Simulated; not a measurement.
# Sr on the Ge site in Ge₃N₄: how the atoms around it move

Sr on the Ge site in Ge₃N₄, a crystal with space group P6₃/m: charge state −1, in a supercell of 56 atoms whose total spin moment was set to 1 μB. The atoms were relaxed with PBEsol.

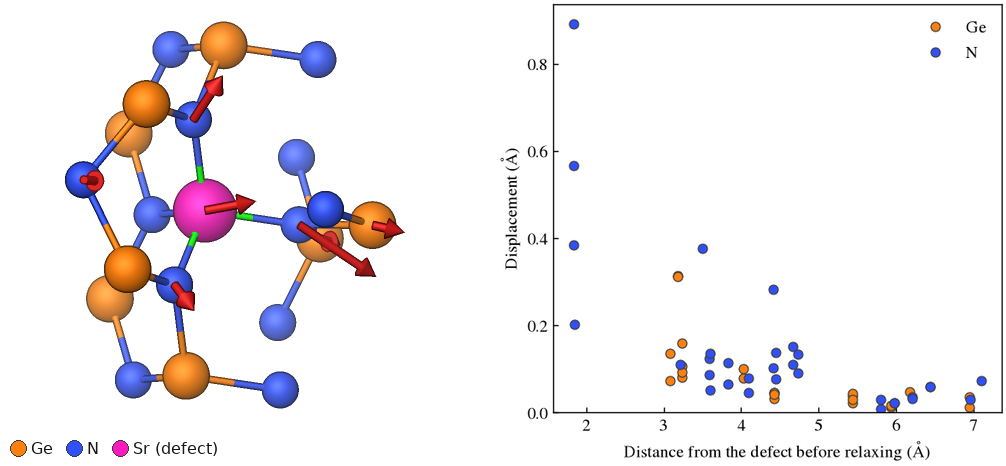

Left: the surroundings of the defect before relaxing, with arrows 2 times as long as the displacements. Right: how far each other atom moves.

The nearest neighbours of the Sr atom are four N. Their distance from it grows from 1.84 to 2.28 Å on average. Sr itself leaves the site's centre by 0.49 Å. The largest displacement of another atom is 0.89 Å; beyond 4.0 Å, half the shortest distance between a defect and its periodic image, no atom moves by more than 0.29 Å.

Cost of the run (relaxation of atoms, PBEsol, spin-polarised, SrGe23N32, 56 atoms, charge -1, k-mesh 1×1×1, cutoff 420 eV): 5.2 min of wall time on 4 threads of Arm Neoverse V2, shared host.
